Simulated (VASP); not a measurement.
# KZnF3: X-ray absorption with a core hole

Aim: an X-ray absorption edge of KZnF3 by the supercell core-hole method. The cell has space group Pm-3m. The start is a cell from a database of measured crystal structures.

Calculated with VASP 6.6.1; PBE; plane waves and PAW (Zn, Zn, K_sv, F), in the first sound run; inputs show where later runs differ.

### 1. Set-up

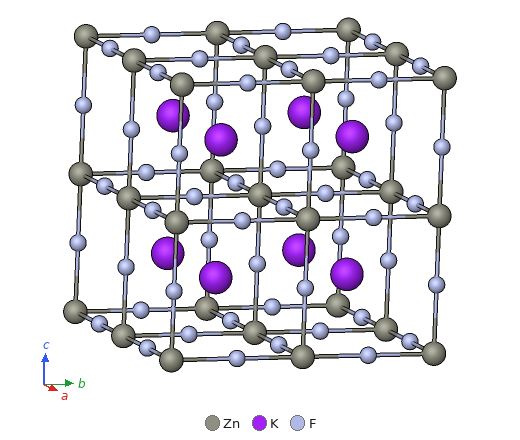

Start, viewed slightly off an axis; zinc grey, potassium purple, fluorine light blue. Some periodic images of atoms are drawn too.

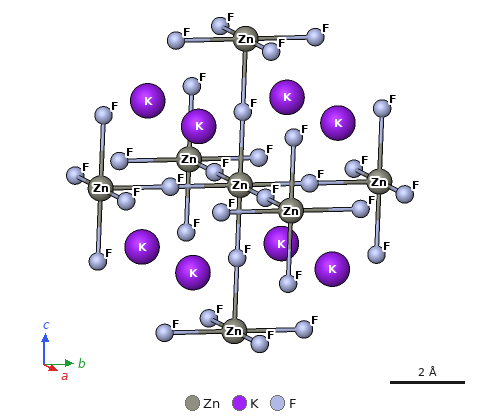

The atoms within 5 Å of the centre.

### 2. Supercell without a hole

The cell without a hole gives, with ICORELEVEL = 1, the Kohn-Sham core levels of the initial state. It is a supercell, which puts a hole 8.1 Å from its nearest image.

File INCAR:

```
SYSTEM = KZnF3
PREC = Accurate
ENCUT = 400
EDIFF = 1E-06
NELM = 100
ISMEAR = 0
SIGMA = 0.05
LREAL = Auto
ALGO = Normal
GGA = PE
LWAVE = .FALSE.
LCHARG = .FALSE.
NCORE = 8
ICORELEVEL = 1
```

File POSCAR:

```
KZnF3
1.0
    8.1000000000      0.0000000000      0.0000000000
    0.0000000000      8.1000000000      0.0000000000
    0.0000000000      0.0000000000      8.1000000000
Zn Zn K F
1 7 8 24
Direct
    0.2500000000      0.2500000000      0.2500000000
    0.2500000000      0.2500000000      0.7500000000
    0.2500000000      0.7500000000      0.2500000000
    0.2500000000      0.7500000000      0.7500000000
    0.7500000000      0.2500000000      0.2500000000
    0.7500000000      0.2500000000      0.7500000000
    0.7500000000      0.7500000000      0.2500000000
    0.7500000000      0.7500000000      0.7500000000
    0.0000000000      0.0000000000      0.0000000000
    0.0000000000      0.0000000000      0.5000000000
    0.0000000000      0.5000000000      0.0000000000
    0.0000000000      0.5000000000      0.5000000000
    0.5000000000      0.0000000000      0.0000000000
    0.5000000000      0.0000000000      0.5000000000
    0.5000000000      0.5000000000      0.0000000000
    0.5000000000      0.5000000000      0.5000000000
    0.2500000000      0.2500000000      0.0000000000
    0.2500000000      0.2500000000      0.5000000000
    0.2500000000      0.7500000000      0.0000000000
    0.2500000000      0.7500000000      0.5000000000
    0.7500000000      0.2500000000      0.0000000000
    0.7500000000      0.2500000000      0.5000000000
    0.7500000000      0.7500000000      0.0000000000
    0.7500000000      0.7500000000      0.5000000000
    0.0000000000      0.2500000000      0.2500000000
    0.0000000000      0.2500000000      0.7500000000
    0.0000000000      0.7500000000      0.2500000000
    0.0000000000      0.7500000000      0.7500000000
    0.5000000000      0.2500000000      0.2500000000
    0.5000000000      0.2500000000      0.7500000000
    0.5000000000      0.7500000000      0.2500000000
    0.5000000000      0.7500000000      0.7500000000
    0.2500000000      0.0000000000      0.2500000000
    0.2500000000      0.0000000000      0.7500000000
    0.2500000000      0.5000000000      0.2500000000
    0.2500000000      0.5000000000      0.7500000000
    0.7500000000      0.0000000000      0.2500000000
    0.7500000000      0.0000000000      0.7500000000
    0.7500000000      0.5000000000      0.2500000000
    0.7500000000      0.5000000000      0.7500000000
```

File KPOINTS:

```
Automatic mesh
0
Gamma
3 3 3
0 0 0
```

PAW data sets: Zn, Zn, K_sv and F (PBE family, release 64).

Command:

```
> mpirun -np 8 vasp_std
```

The program printed:

```text
[banner, memory and clock lines left out]
running    8 mpi-ranks, on    1 nodes
 distrk:  each k-point on    8 cores,    1 groups
 distr:  one band on    8 cores,    1 groups

 POSCAR found type information on POSCAR ZnZnK F
 POSCAR found :  4 types and      40 ions
|                                                                             |
|           W    W    AA    RRRRR   N    N  II  N    N   GGGG   !!!           |
|           W    W   A  A   R    R  NN   N  II  NN   N  G    G  !!!           |
|           W    W  A    A  R    R  N N  N  II  N N  N  G       !!!           |
|           W WW W  AAAAAA  RRRRR   N  N N  II  N  N N  G  GGG   !            |
|           WW  WW  A    A  R   R   N   NN  II  N   NN  G    G                |
|           W    W  A    A  R    R  N    N  II  N    N   GGGG   !!!           |
|                                                                             |
|     For optimal performance we recommend to set                             |
|       NCORE = 2 up to number-of-cores-per-socket                            |
|     NCORE specifies how many cores store one orbital (NPAR=cpu/NCORE).      |
|     This setting can greatly improve the performance of VASP for DFT.       |
|     The default, NCORE=1 might be grossly inefficient on modern             |
|     multi-core architectures or massively parallel machines. Do your        |
|     Unfortunately you need to use the default for GW and RPA                |
|     calculations (for HF NCORE is supported but not extensively tested      |
|     yet).                                                                   |
|                                                                             |

 LDA part: xc-table for (Slater+PW92), standard interpolation
 POSCAR, INCAR and KPOINTS ok, starting setup
 FFT: planning ... GRIDC
 FFT: planning ... GRID_SOFT
 FFT: planning ... GRID
 WAVECAR not read
 entering main loop
       N       E                     dE             d eps       ncg     rms          rms(c)
DAV:   1     0.447504314364E+04    0.44750E+04   -0.13496E+05  1608   0.167E+03
DAV:   2     0.549784261809E+03   -0.39253E+04   -0.37210E+04  1728   0.514E+02
DAV:   3    -0.133376283563E+03   -0.68316E+03   -0.67433E+03  1747   0.222E+02
DAV:   4    -0.178326405166E+03   -0.44950E+02   -0.44685E+02  1936   0.584E+01
DAV:   5    -0.179666460886E+03   -0.13401E+01   -0.13375E+01  2672   0.902E+00    0.317E+01
DAV:   6    -0.162109388755E+03    0.17557E+02   -0.57445E+01  2320   0.384E+01    0.193E+01
DAV:   7    -0.162788603952E+03   -0.67922E+00   -0.14975E+01  1856   0.100E+01    0.132E+01
DAV:   8    -0.163261571387E+03   -0.47297E+00   -0.85832E+00  2192   0.270E+01    0.685E+00
DAV:   9    -0.162653703073E+03    0.60787E+00   -0.14400E+00  2312   0.134E+01    0.275E+00
DAV:  10    -0.162562391631E+03    0.91311E-01   -0.14627E+00  2440   0.112E+01    0.836E-01
DAV:  11    -0.162582913568E+03   -0.20522E-01   -0.35980E-01  1984   0.238E+00    0.397E-01
DAV:  12    -0.162584676209E+03   -0.17626E-02   -0.27361E-02  2144   0.701E-01    0.268E-01
DAV:  13    -0.162584049609E+03    0.62660E-03   -0.59391E-03  2168   0.786E-01    0.185E-01
DAV:  14    -0.162583971839E+03    0.77770E-04   -0.10463E-03  2424   0.214E-01    0.135E-01
DAV:  15    -0.162583859438E+03    0.11240E-03   -0.10747E-03  2240   0.160E-01    0.264E-02
DAV:  16    -0.162583884098E+03   -0.24660E-04   -0.12915E-04  1792   0.359E-02    0.220E-02
DAV:  17    -0.162583877338E+03    0.67595E-05   -0.26857E-05  1888   0.149E-02    0.543E-03
DAV:  18    -0.162583877144E+03    0.19428E-06   -0.14093E-06  1224   0.417E-03
   1 F= -.16258388E+03 E0= -.16258388E+03  d E =-.142400E-16
```

Run time: 57 s. Hardware: 8 MPI ranks of AMD EPYC 9R45, shared host; peak memory 1.3 GiB.

Lines that name or quote the potential files are left out of all logs, and their timing lines are given in words.

From OUTCAR (step 2):

```text
ion  position               nearest neighbor table
   1  0.250  0.250  0.250-  17 2.02  18 2.02  25 2.02  29 2.02  33 2.02  35 2.02
   2  0.250  0.250  0.750-  17 2.02  18 2.02  26 2.02  30 2.02  34 2.02  36 2.02
   3  0.250  0.750  0.250-  19 2.02  20 2.02  27 2.02  31 2.02  33 2.02  35 2.02
   4  0.250  0.750  0.750-  19 2.02  20 2.02  28 2.02  32 2.02  34 2.02  36 2.02
   5  0.750  0.250  0.250-  21 2.02  22 2.02  25 2.02  29 2.02  37 2.02  39 2.02
   6  0.750  0.250  0.750-  21 2.02  22 2.02  26 2.02  30 2.02  38 2.02  40 2.02
   7  0.750  0.750  0.250-  23 2.02  24 2.02  27 2.02  31 2.02  37 2.02  39 2.02
   8  0.750  0.750  0.750-  23 2.02  24 2.02  28 2.02  32 2.02  38 2.02  40 2.02
   9  0.000  0.000  0.000-
  10  0.000  0.000  0.500-
  11  0.000  0.500  0.000-
  12  0.000  0.500  0.500-
  13  0.500  0.000  0.000-
  14  0.500  0.000  0.500-
  15  0.500  0.500  0.000-
  16  0.500  0.500  0.500-
  17  0.250  0.250  0.000-   1 2.02   2 2.02
  18  0.250  0.250  0.500-   1 2.02   2 2.02
  19  0.250  0.750  0.000-   3 2.02   4 2.02
  20  0.250  0.750  0.500-   3 2.02   4 2.02
  21  0.750  0.250  0.000-   5 2.02   6 2.02
  22  0.750  0.250  0.500-   5 2.02   6 2.02
  23  0.750  0.750  0.000-   7 2.02   8 2.02
  24  0.750  0.750  0.500-   7 2.02   8 2.02
  25  0.000  0.250  0.250-   1 2.02   5 2.02
  26  0.000  0.250  0.750-   2 2.02   6 2.02
  27  0.000  0.750  0.250-   3 2.02   7 2.02
  28  0.000  0.750  0.750-   4 2.02   8 2.02
  29  0.500  0.250  0.250-   1 2.02   5 2.02
  30  0.500  0.250  0.750-   2 2.02   6 2.02
  31  0.500  0.750  0.250-   3 2.02   7 2.02
  32  0.500  0.750  0.750-   4 2.02   8 2.02
  33  0.250  0.000  0.250-   1 2.02   3 2.02
  34  0.250  0.000  0.750-   2 2.02   4 2.02
  35  0.250  0.500  0.250-   1 2.02   3 2.02
  36  0.250  0.500  0.750-   2 2.02   4 2.02
  37  0.750  0.000  0.250-   5 2.02   7 2.02
  38  0.750  0.000  0.750-   6 2.02   8 2.02
  39  0.750  0.500  0.250-   5 2.02   7 2.02
  40  0.750  0.500  0.750-   6 2.02   8 2.02

  LATTYP: Found a simple cubic cell.
 ALAT       =     8.1000000000

 Subroutine GETGRP returns: Found 48 space group operations
 (whereof  6 operations were pure point group operations)

The static configuration has the point symmetry C_3v.
 The point group associated with its full space group is O_h .

 Found      4 irreducible k-points:

   k-points           NKPTS =      4   k-points in BZ     NKDIM =      4   number of bands    NBANDS=    201

   dimension x,y,z NGX =    54 NGY =   54 NGZ =   54
   dimension x,y,z NGXF=   108 NGYF=  108 NGZF=  108

   ENCUT  =  400.0 eV  29.40 Ry    5.42 a.u.  13.21 13.21 13.21*2*pi/ulx,y,z

   NELECT =     336.0000    total number of electrons

 k-points in reciprocal lattice and weights: Automatic mesh
   0.00000000  0.00000000  0.00000000       0.037
   0.33333333  0.00000000  0.00000000       0.222
   0.33333333  0.33333333  0.00000000       0.444
   0.33333333  0.33333333  0.33333333       0.296

 the core state eigenenergies are
   1-  1s  -9517.6684  2s  -1151.1190  2p   -996.7620  3s   -123.0256  3p    -77.2417

   2-  1s  -9517.6684  2s  -1151.1190  2p   -996.7620  3s   -123.0256  3p    -77.2417

   3-  1s  -9517.6684  2s  -1151.1190  2p   -996.7620  3s   -123.0256  3p    -77.2417

   4-  1s  -9517.6684  2s  -1151.1190  2p   -996.7620  3s   -123.0256  3p    -77.2417

   5-  1s  -9517.6684  2s  -1151.1190  2p   -996.7620  3s   -123.0256  3p    -77.2417

   6-  1s  -9517.6684  2s  -1151.1190  2p   -996.7620  3s   -123.0256  3p    -77.2417

   7-  1s  -9517.6684  2s  -1151.1190  2p   -996.7620  3s   -123.0256  3p    -77.2417

   8-  1s  -9517.6684  2s  -1151.1190  2p   -996.7620  3s   -123.0256  3p    -77.2417

   9-  1s  -3514.4838  2s   -345.7815  2p   -272.4900
  10-  1s  -3514.4838  2s   -345.7815  2p   -272.4900
  11-  1s  -3514.4838  2s   -345.7815  2p   -272.4900
  12-  1s  -3514.4838  2s   -345.7815  2p   -272.4900
  13-  1s  -3514.4838  2s   -345.7815  2p   -272.4900
  14-  1s  -3514.4838  2s   -345.7815  2p   -272.4900
  15-  1s  -3514.4838  2s   -345.7815  2p   -272.4900
  16-  1s  -3514.4838  2s   -345.7815  2p   -272.4900
  17-  1s   -653.7163
  18-  1s   -653.7163
  19-  1s   -653.7162
  20-  1s   -653.7162
  21-  1s   -653.7162
  22-  1s   -653.7162
  23-  1s   -653.7162
  24-  1s   -653.7162
  25-  1s   -653.7163
  26-  1s   -653.7162
  27-  1s   -653.7162
  28-  1s   -653.7162
  29-  1s   -653.7163
  30-  1s   -653.7162
  31-  1s   -653.7162
  32-  1s   -653.7162
  33-  1s   -653.7163
  34-  1s   -653.7162
  35-  1s   -653.7163
  36-  1s   -653.7162
  37-  1s   -653.7162
  38-  1s   -653.7162
  39-  1s   -653.7162
  40-  1s   -653.7162

 E-fermi :  -0.4842

 k-point     1 :       0.0000    0.0000    0.0000
  band No.  band energies     occupation
    ...
    164      -0.7808      2.00000
    165      -0.7808      2.00000
    166      -0.7808      2.00000
    167      -0.7785      2.00000
    168      -0.7785      2.00000
    169       3.0321      0.00000
    170       5.7985      0.00000
    171       5.7985      0.00000
    172       5.7985      0.00000
    173       7.2742      0.00000
    ...

 k-point     2 :       0.3333    0.0000    0.0000
  band No.  band energies     occupation
    ...
    164      -1.2162      2.00000
    165      -1.0741      2.00000
    166      -1.0741      2.00000
    167      -0.7791      2.00000
    168      -0.7785      2.00000
    169       3.5702      0.00000
    170       4.8462      0.00000
    171       6.0626      0.00000
    172       6.0626      0.00000
    173       6.7587      0.00000
    ...

 k-point     3 :       0.3333    0.3333    0.0000
  band No.  band energies     occupation
    ...
    164      -1.3644      2.00000
    165      -1.3086      2.00000
    166      -1.0734      2.00000
    167      -1.0734      2.00000
    168      -1.0047      2.00000
    169       4.0264      0.00000
    170       5.1699      0.00000
    171       5.1699      0.00000
    172       6.0459      0.00000
    173       6.2825      0.00000
    ...

  Total      -11.0746903    -11.0746903    -11.0746903     -0.0000000      0.0000000      0.0000000
  in kB      -33.3877471    -33.3877471    -33.3877471     -0.0000000      0.0000000      0.0000000
  external PRESSURE =     -33.3877471 kB  Pullay stress =       0.0000000 kB

  energy-cutoff  :      400.00
  volume of cell :      531.44
      direct lattice vectors                 reciprocal lattice vectors
     8.100000000  0.000000000  0.000000000     0.123456790  0.000000000  0.000000000
     0.000000000  8.100000000  0.000000000     0.000000000  0.123456790  0.000000000
     0.000000000  0.000000000  8.100000000     0.000000000  0.000000000  0.123456790

 POSITION                                       TOTAL-FORCE (eV/Angst)
 -----------------------------------------------------------------------------------
      2.02500      2.02500      2.02500         0.000000      0.000000      0.000000
      2.02500      2.02500      6.07500         0.000000      0.000000      0.000000
      2.02500      6.07500      2.02500         0.000000      0.000000      0.000000
      2.02500      6.07500      6.07500         0.000000      0.000000      0.000000
      6.07500      2.02500      2.02500         0.000000      0.000000      0.000000
      6.07500      2.02500      6.07500         0.000000      0.000000      0.000000
      6.07500      6.07500      2.02500         0.000000      0.000000      0.000000
      6.07500      6.07500      6.07500         0.000000      0.000000      0.000000
      0.00000      0.00000      0.00000        -0.000001     -0.000001     -0.000001
      0.00000      0.00000      4.05000        -0.000001     -0.000001      0.000001
      0.00000      4.05000      0.00000        -0.000001      0.000001     -0.000001
      0.00000      4.05000      4.05000        -0.000001      0.000001      0.000001
      4.05000      0.00000      0.00000         0.000001     -0.000001     -0.000001
      4.05000      0.00000      4.05000         0.000001     -0.000001      0.000001
      4.05000      4.05000      0.00000         0.000001      0.000001     -0.000001
      4.05000      4.05000      4.05000         0.000001      0.000001      0.000001
      2.02500      2.02500      0.00000         0.000000      0.000000      0.000030
      2.02500      2.02500      4.05000         0.000000      0.000000     -0.000030
      2.02500      6.07500      0.00000         0.000000      0.000000     -0.000000
      2.02500      6.07500      4.05000         0.000000      0.000000      0.000000
      6.07500      2.02500      0.00000         0.000000      0.000000     -0.000000
      6.07500      2.02500      4.05000         0.000000      0.000000      0.000000
      6.07500      6.07500      0.00000         0.000000      0.000000     -0.000003
      6.07500      6.07500      4.05000         0.000000      0.000000      0.000003
      0.00000      2.02500      2.02500         0.000030      0.000000      0.000000
      0.00000      2.02500      6.07500        -0.000000      0.000000      0.000000
      0.00000      6.07500      2.02500        -0.000000      0.000000      0.000000
      0.00000      6.07500      6.07500        -0.000003      0.000000      0.000000
      4.05000      2.02500      2.02500        -0.000030      0.000000      0.000000
      4.05000      2.02500      6.07500         0.000000      0.000000      0.000000
      4.05000      6.07500      2.02500         0.000000      0.000000      0.000000
      4.05000      6.07500      6.07500         0.000003      0.000000      0.000000
      2.02500      0.00000      2.02500         0.000000      0.000030      0.000000
      2.02500      0.00000      6.07500         0.000000     -0.000000      0.000000
      2.02500      4.05000      2.02500         0.000000     -0.000030      0.000000
      2.02500      4.05000      6.07500         0.000000      0.000000      0.000000
      6.07500      0.00000      2.02500         0.000000     -0.000000      0.000000
      6.07500      0.00000      6.07500         0.000000     -0.000003      0.000000
      6.07500      4.05000      2.02500         0.000000      0.000000      0.000000
      6.07500      4.05000      6.07500         0.000000      0.000003      0.000000
 -----------------------------------------------------------------------------------
    total drift:                               -0.000000      0.000000     -0.000000

  FREE ENERGIE OF THE ION-ELECTRON SYSTEM (eV)
  ---------------------------------------------------
  free  energy   TOTEN  =      -162.5838771441 eV

  energy  without entropy=     -162.5838771441  energy(sigma->0) =     -162.58387714

[... 1 further part left out ...]
```

These are scalar-relativistic Kohn-Sham levels of the ground state, with no core hole, so they are not binding energies.

This step gave:

```yaml
free_energy_toten: -162.5839 eV
fermi_energy: -0.4842 eV
pressure: -3.339 GPa
```

The two shallowest core shells, for the first atom of each element alone. Core levels, by row:

| atom | shell | level below the valence-band top (eV) |
| --- | --- | --- |
| Zn1 | 3s | 122.2 |
| Zn1 | 3p | 76.46 |
| K9 | 2s | 345 |
| K9 | 2p | 271.7 |
| F17 | 1s | 652.9 |

[end of part 1 of 2]

[Lines on the potential files, build, host, timing and source positions are cut from VASP's logs without a mark.]

[Logs are printed without paths, hosts, clocks, repeated set-up lines and the standing remarks that a program may print on its own settings, such as how far it seeks lower states.]

[Hosts, paths, dates, database ids (printed as entryN), source tags and the programs' standing remarks are cut or masked in the printed files.]
